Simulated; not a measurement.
# Electron bands of MoS₂

MoS₂, hexagonal, space group P6₃/mmc (No. 194), with a = 3.149 Å and c = 12.091 Å. These bands were taken from a PBE calculation by the program (a plane-wave cutoff of 420 eV and 12 × 12 × 2 k-points). Dots are the computed points. Zero is the top of the valence band.

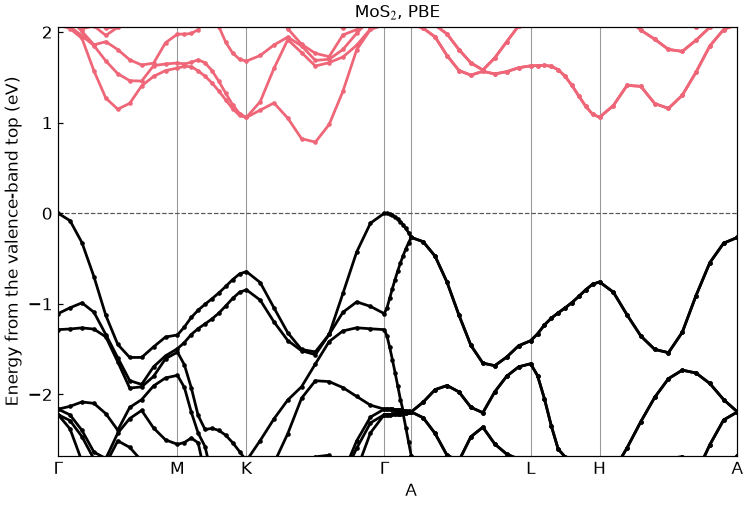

Along this path the valence-band top lies at Γ and the conduction-band bottom between K and Γ (about 50 % of the way from K). The gap between them is 0.79 eV and indirect; the smallest vertical gap is 1.70 eV, at K. Gaps from PBE tend to fall short of measured ones, often by a third or more. Spin–orbit coupling isn't included.

Cost of the run (SCF and bands, PBE, MoS2, 6 atoms, k-mesh 12×12×2, cutoff 420 eV): 6.3 s of wall time on 1 × NVIDIA H100 80GB HBM3 (shared by up to 6 runs) with 3 threads of AMD EPYC 7R13 (Zen 3), shared host.
